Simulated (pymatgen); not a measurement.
# Rb₂CuBr₂Cl₂ seen with X-rays and with neutrons

Rb₂CuBr₂Cl₂ in the orthorhombic space group Cmce; a = 16.252 Å, b = 7.242 Å and c = 7.260 Å. Both patterns were computed from this one structure by kinematic theory, for Mo Kα radiation (0.7107 Å) and neutrons of 1 Å (nuclear scattering alone). The axis Q = 4π sin θ/λ doesn’t depend on the wavelength, so lines of the same planes stand at the same place.

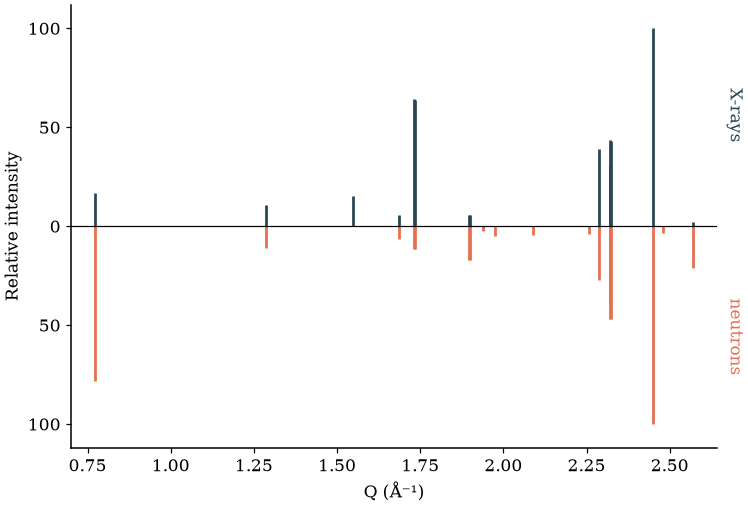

(022), at d = 2.564 Å, is the strongest line with both in the range shown. (200) goes from 17 % with X-rays to 78 % with neutrons. (002) goes from 64 % with X-rays to 12 % with neutrons. X-rays scatter from electrons, so Rb with 37 of them outweighs Cl with 17, and the atoms' scattering falls off towards high Q. Neutrons scatter from nuclei, without such a fall-off, and with scattering lengths that have nothing to do with the number of electrons: 7.1 fm for Rb, 6.8 fm for Br, 7.7 fm for Cu and 9.6 fm for Cl. The X-ray pattern was computed with B factors of 0.5 to 0.8 Å², the neutron pattern with B factors of 0.5 to 0.7 Å². Both patterns are scaled to their strongest line in the range shown; lines under about 2 % are missing.

Measured cost of the runs behind these results (pymatgen, Rb2CuBr2Cl2), all on 1 thread of Intel Xeon 6975P-C (Granite Rapids), shared host:

| run | wall time |
| --- | --- |
| X-ray powder pattern | 1.8 s |
| neutron powder pattern | 1.8 s |
